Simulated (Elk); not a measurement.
## Cost against accuracy in the optics of CaF2 (Fluorite)

Aim: to see which settings the spectrum of CaF2 (Fluorite) depends on, and what each costs.

Program: Elk 11.2.3 (patched build). Level of theory: DFT, PBE, all-electron APW+lo, Dirac cores, scalar-relativistic bands, independent-particle optical response without local fields. Results are calculated unless marked as measured.

**1. The starting structure**

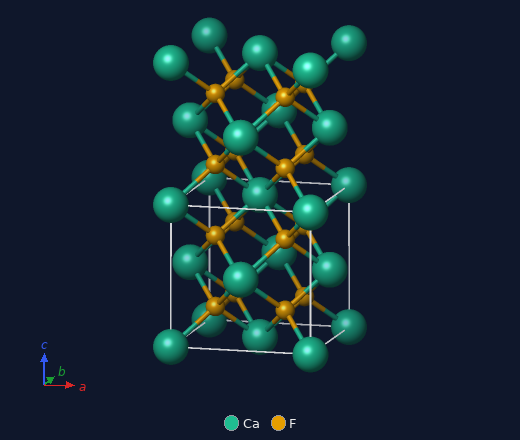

Start, viewed slightly off an axis; calcium teal, fluorine orange. 1×1×2 cells are drawn. This picture shows the conventional cell, with its axes. Some periodic images of atoms are drawn too.

**2. Ground state**

First the ground state: is it a metal or has it a gap?

This step: DFT, PBE, all-electron APW+lo, Dirac cores, scalar-relativistic bands, ground state (Elk 11.2.3 (patched build)).

elk.in

```
tasks
  0
  120

xctype
  20

nempty
  14

lorbcnd
  .true.

rgkmax
  7.0

swidth
  0.0018375

maxscl
  100

epsengy
  1e-05

sppath
  './'

avec
  0.000000000000 5.160842046353 5.160842046353
  5.160842046353 0.000000000000 5.160842046353
  5.160842046353 5.160842046353 0.000000000000

atoms
  2
  'Ca.in'
  1
  0.000000000000 0.000000000000 0.000000000000   0.000 0.000 0.000
  'F.in'
  2
  0.750000000000 0.750000000000 0.750000000000   0.000 0.000 0.000
  0.250000000000 0.250000000000 0.250000000000   0.000 0.000 0.000

ngridk
  10 10 10
```

Started as:

```sh
OMP_NUM_THREADS=4 elk
```

Numbers of over 12 decimals in the logs are rounded to 6 here.

The program printed:

```text
┌─────────────────────────┐
│ Elk code version 11.2.3 │
└─────────────────────────┘

All units are atomic (Hartree, Bohr, etc.)

┌─────────────────────────────────────────────────┐
│ Ground-state run starting from atomic densities │
└─────────────────────────────────────────────────┘

Lattice vectors :
   0.000000000       5.160842046       5.160842046
   5.160842046       0.000000000       5.160842046
   5.160842046       5.160842046       0.000000000

Reciprocal lattice vectors :
 -0.6087364475      0.6087364475      0.6087364475
[...]
valence                     :    24.00000000
 interstitial                :    1.679863736
 muffin-tins (core leakage)
  species : 1 (Ca)
[...]
species : 2 (F)
   atom 1                    :    9.057097716     ( -0.2954228435E-06)
   atom 2                    :    9.057097716     ( -0.2954228435E-06)
 total in muffin-tins        :    36.32013626
 total calculated charge     :    38.00000464
 total charge                :    38.00000000
 error                       :   0.4635177540E-05

┌──────────────────────────────┐
│ Self-consistent loop stopped │
└──────────────────────────────┘

Wrote STATE.OUT
[key lines of the parts left out:]
total energy                :     -880.43974627965
```

Elapsed: 12 s, on 4 threads of Arm Neoverse V1, shared host; peak memory 0.11 GiB; 39 s of CPU time.

This step gave:

* total energy: -880.4 Ha
* Fermi energy: 0.4919 eV
* DOS at the Fermi level: 2.00e-9 states/eV/cell
* gap on the k-mesh: 7.340 eV
* direct gap on the mesh: 7.594 eV

There is a gap, 7.34 eV on this mesh (points off the mesh can give less), so no carriers' term is needed.

**3. Independent particles**

With the density converged, the vertical transitions are summed over the zone.

This step: DFT, PBE, all-electron APW+lo, Dirac cores, scalar-relativistic bands, independent-particle optical response without local fields (Elk 11.2.3 (patched build)).

Edit elk.in of step 2 so:

```diff
@@ -1,4 +1,6 @@
 tasks
-  0
-  120
+  121
+
+optcomp
+  1 1
 
@@ -17,9 +19,7 @@
 swidth
-  0.0018375
+  0.0055124
 
-maxscl
-  100
-
-epsengy
-  1e-05
+wplot
+  400 100 0
+  0.0 0.80849
```

Started as:

```sh
OMP_NUM_THREADS=4 elk
```

The program printed:

```text
┌─────────────────────────────────┐
│ Elk code version 11.2.3 started │
└─────────────────────────────────┘

Info(readinput): the functional depends on the density's gradient
 muffin-tin radial points multiplied by    2.00000
 (not where nrmtscf is given)

┌────────────────────┐
│ Current task : 121 │
└────────────────────┘

Info(dielectric):
 dielectric tensor written to EPSILON_ij.OUT
 optical conductivity written to SIGMA_ij.OUT
 for components
  i = 1, j = 1

┌──────────────────┐
│ Elk code stopped │
└──────────────────┘
```

Elapsed: 2.6 s, on 4 threads; peak memory 0.04 GiB; 10 s of CPU time.

Read-outs, printed or worked out from the files:

- electronic dielectric constant ε∞, mean over x, y and z (by symmetry where fewer were run): 2.238
- main peak of Im epsilon, first axis: 10.66 eV
- centre of weight of the strongest loss peak in the window: 13.81 eV

The Im ε, E ∥ x has structure finer than the step of the table below, so its rows give means over 2 eV, whole bins alone (the curve runs from 0 to 21.9 eV). Peaks (eV: height): 10.7: 4.74.

Values under the direct gap are tails of Lorentzian lines. Table of Im ε, E ∥ x by photon energy; means over each step:

| photon energy (eV) | Im ε, E ∥ x |
| --- | --- |
| 2 | 0.00459 |
| 4 | 0.0116 |
| 6 | 0.0302 |
| 8 | 0.357 |
| 10 | 2.56 |
| 12 | 2.47 |
| 14 | 0.717 |
| 16 | 0.553 |
| 18 | 0.565 |
| 20 | 0.533 |

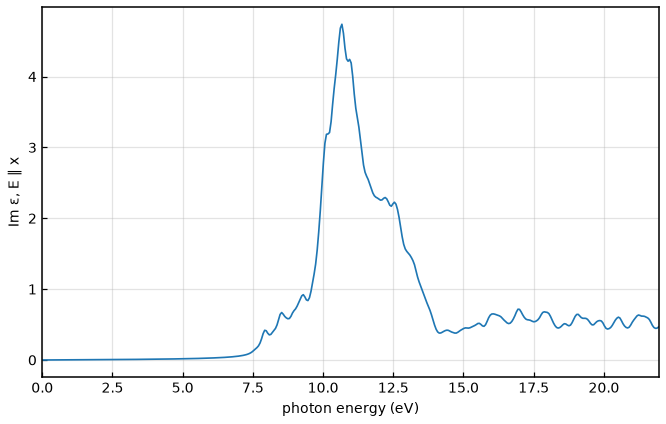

Im ε, E ∥ x, plotted against photon energy.

**4. RPA with local fields**

The induced potential is part of this response.

This step: DFT, PBE, all-electron APW+lo, Dirac cores, scalar-relativistic bands, RPA, optical limit (Elk 11.2.3 (patched build)).

Edit elk.in of step 3 so:

```diff
@@ -1,3 +1,9 @@
 tasks
-  121
+  320
+
+fxctype
+  1
+
+gmaxrf
+  2.2
```

Started as:

```sh
OMP_NUM_THREADS=4 elk
```

The program printed:

```text
┌─────────────────────────────────┐
│ Elk code version 11.2.3 started │
└─────────────────────────────────┘

Info(readinput): the functional depends on the density's gradient
 muffin-tin radial points multiplied by    2.00000
 (not where nrmtscf is given)

┌────────────────────┐
│ Current task : 320 │
└────────────────────┘

Info(tddftlr):
 Dielectric tensor written to EPSILON_TDDFT_ij.OUT
 Inverse written to EPSINV_TDDFT_ij.OUT
 Macroscopic part written to EPSM_TDDFT_ij.OUT
 for components
  i = 1, j = 1

 Faraday angle parameters Δδ and Δβ written to FARADAY.OUT
 MOKE Kerr angle written to KERR_TDDFT.OUT
 Magnetic linear dichroism (MLD) spectrum written to MLD.OUT

 Note that the q-vector is zero and therefore the head of the
 tensor is a 3 × 3 matrix and the wings are 3 × ngrf matrices

┌──────────────────┐
│ Elk code stopped │
└──────────────────┘
```

The job ended after 7.1 min (4 threads; peak memory 0.12 GiB; 27 min of CPU time).

This step gave:

* electronic dielectric constant ε∞, mean over x, y and z (by symmetry where fewer were run): 2.115
* main peak of Im epsilon, first axis: 10.68 eV
* centre of weight of the strongest loss peak in the window: 13.88 eV

The runs together. Im ε against photon energy; read off at these points:

| photon energy (eV) | base run | RPA with local fields |
| --- | --- | --- |
| 0.0 | 0 | - |
| 2.0 | 0.00451 | 0.00412 |
| 4.0 | 0.0113 | 0.0103 |
| 6.0 | 0.0277 | 0.0254 |
| 8.0 | 0.397 | 0.377 |
| 10.0 | 2.72 | 2.26 |
| 10.7 | 4.67 | 4.35 |
| 12.0 | 2.27 | 2.14 |
| 14.0 | 0.461 | 0.467 |
| 16.0 | 0.647 | 0.617 |
| 18.0 | 0.667 | 0.615 |
| 20.0 | 0.496 | 0.448 |

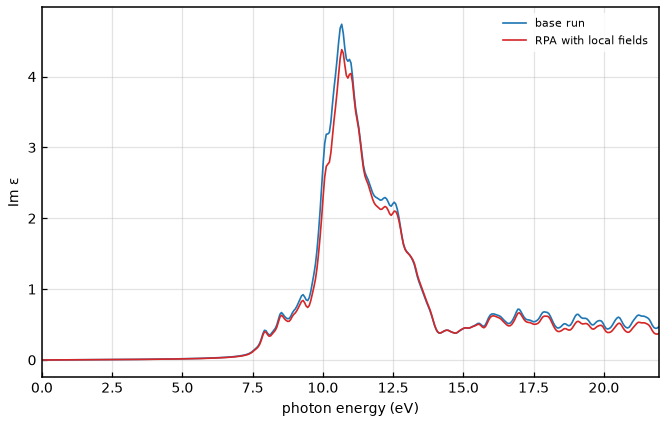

Im ε, plotted against photon energy.

ε∞ goes from 2.24 to 2.11, the main peak stays at 10.7 eV and the centre of weight of the strongest loss peak goes from 13.8 to 13.9 eV, at 30 times the base run's time with the bands' step included (this step alone took 7.1 min, against 2.6 s).

**5. ALDA kernel**

The adiabatic LDA kernel adds short-range exchange and correlation to the response; in crystals it binds no excitons.

This step: DFT, PBE, all-electron APW+lo, Dirac cores, scalar-relativistic bands, linear-response TDDFT with the ALDA kernel, optical limit (Elk 11.2.3 (patched build)).

Edit elk.in of step 4 so:

```diff
@@ -4,3 +4,3 @@
 fxctype
-  1
+  3
```

Started as:

```sh
OMP_NUM_THREADS=4 elk
```

The program printed:

```text
┌─────────────────────────────────┐
│ Elk code version 11.2.3 started │
└─────────────────────────────────┘

Info(readinput): the functional depends on the density's gradient
 muffin-tin radial points multiplied by    2.00000
 (not where nrmtscf is given)

┌────────────────────┐
│ Current task : 320 │
└────────────────────┘

Info(tddftlr):
 Dielectric tensor written to EPSILON_TDDFT_ij.OUT
 Inverse written to EPSINV_TDDFT_ij.OUT
 Macroscopic part written to EPSM_TDDFT_ij.OUT
 for components
  i = 1, j = 1

 Faraday angle parameters Δδ and Δβ written to FARADAY.OUT
 MOKE Kerr angle written to KERR_TDDFT.OUT
 Magnetic linear dichroism (MLD) spectrum written to MLD.OUT

 Note that the q-vector is zero and therefore the head of the
 tensor is a 3 × 3 matrix and the wings are 3 × ngrf matrices

┌──────────────────┐
│ Elk code stopped │
└──────────────────┘
```

It took 7.4 min on 4 threads; peak memory 0.12 GiB; 28 min of CPU time.

Read-outs, printed or worked out from the files:

* electronic dielectric constant ε∞, mean over x, y and z (by symmetry where fewer were run): 2.187
* main peak of Im epsilon, first axis: 10.66 eV
* centre of weight of the strongest loss peak in the window: 13.85 eV

The runs together. Im ε against photon energy; read off at these points:

| photon energy (eV) | RPA with local fields | ALDA kernel |
| --- | --- | --- |
| 1.0 | 0.00196 | 0.00213 |
| 2.0 | 0.00412 | 0.00448 |
| 3.0 | 0.00675 | 0.00736 |
| 4.0 | 0.0103 | 0.0113 |
| 5.0 | 0.0157 | 0.0172 |
| 6.0 | 0.0254 | 0.0280 |
| 7.0 | 0.0511 | 0.0569 |
| 8.0 | 0.377 | 0.425 |
| 9.0 | 0.658 | 0.771 |
| 10.0 | 2.26 | 2.64 |
| 10.7 | 4.35 | 4.80 |
| 11.0 | 4.05 | 4.29 |
| 12.0 | 2.14 | 2.25 |
| 13.0 | 1.52 | 1.46 |
| 14.0 | 0.467 | 0.445 |
| 15.0 | 0.446 | 0.451 |
| 16.0 | 0.617 | 0.642 |
| 17.0 | 0.664 | 0.694 |
| 18.0 | 0.615 | 0.646 |
| 19.0 | 0.524 | 0.578 |
| 20.0 | 0.448 | 0.465 |
| 21.0 | 0.437 | 0.473 |

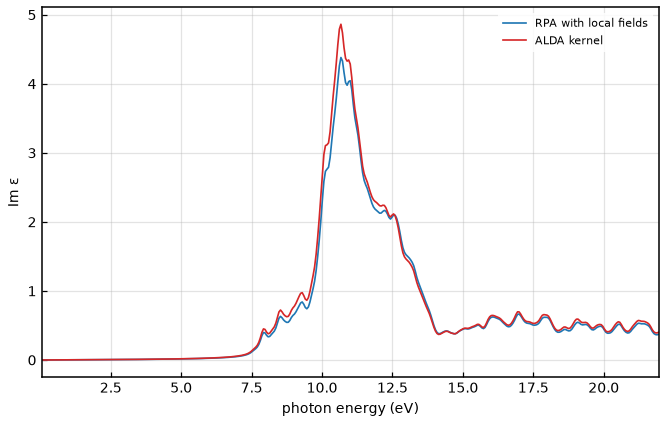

Im ε against photon energy.

Against “RPA with local fields”: ε∞ goes from 2.11 to 2.19, the main peak stays at 10.7 eV and the centre of weight of the strongest loss peak goes from 13.9 to 13.8 eV, at about the same cost with the bands' step included (this step alone took 7.4 min, against 7.1 min).

**6. Runs side by side**

Times include the step that made the bands; memory is that of the last step alone.

Times are for 4 threads of Arm Neoverse V1, shared host. The series side by side:

| no. | run | electronic dielectric constant ε∞, mean over x, y and z (by symmetry where fewer were run) | centre of weight of the strongest loss peak in the window (eV) | main peak of Im epsilon, first axis (eV) | time | memory (GiB) |
| --- | --- | --- | --- | --- | --- | --- |
| 1 | independent particles | 2.238 | 13.81 | 10.66 | 14 s | 0.04 |
| 2 | RPA with local fields | 2.115 | 13.88 | 10.68 | 7.3 min | 0.12 |
| 3 | ALDA kernel | 2.187 | 13.85 | 10.66 | 7.6 min | 0.12 |

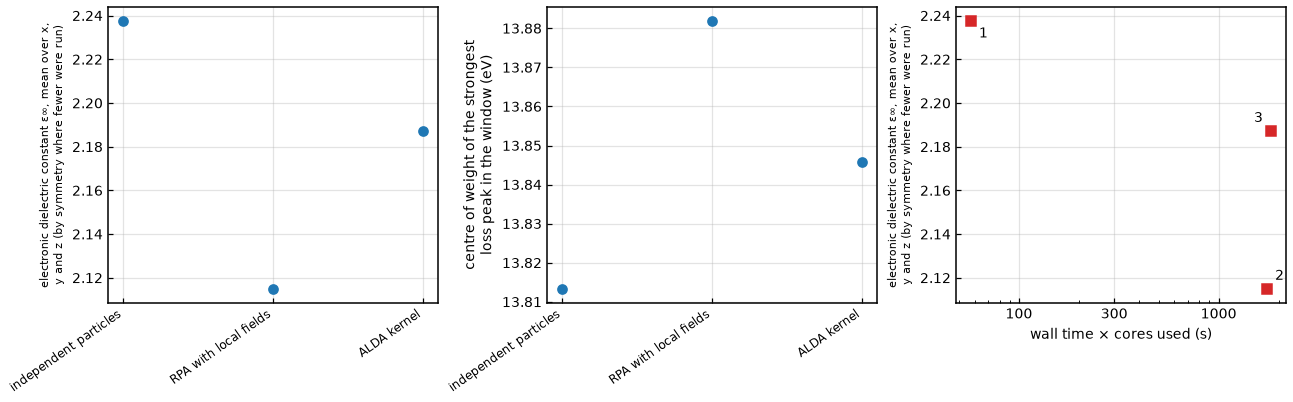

The series as plots; the last panel sets the first result against cost, with the runs numbered as in the table.

**7. Summary of results**

* electronic dielectric constant ε∞, mean over x, y and z (by symmetry where fewer were run) (independent particles): 2.24
* main peak of Im epsilon, first axis: 10.7 eV
* centre of weight of the strongest loss peak in the window, first axis: 13.8 eV

In words: ε∞ moves most in “RPA with local fields” (-5 %) and “ALDA kernel, local fields included” (-2 %). On the mesh the gap is 7.34 eV and the least direct gap 7.59 eV, so on this mesh the band edges lie at different points. Across the runs of step 6 the electronic dielectric constant ε∞, mean over x, y and z (by symmetry where fewer were run) runs from 2.11 (RPA with local fields) to 2.24 (independent particles), while the wall time spans a factor of 32. In the base spectrum excitons and phonon-assisted transitions are missing, and so are local fields; PBE gaps are as a rule too small, which pulls the onset down and ε∞ up. The sum runs over mesh points, so small or evenly spaced maxima can still be ripples of the mesh.

[Machine, clock and banner lines and Python warnings are left out of the logs.]

[Logs are printed without paths, hosts, clocks, repeated set-up lines and the standing remarks that a program may print on its own settings, such as how far it seeks lower states.]

[Hosts, paths, dates, database ids (printed as entryN), source tags and the programs' standing remarks are cut or masked in the printed files.]
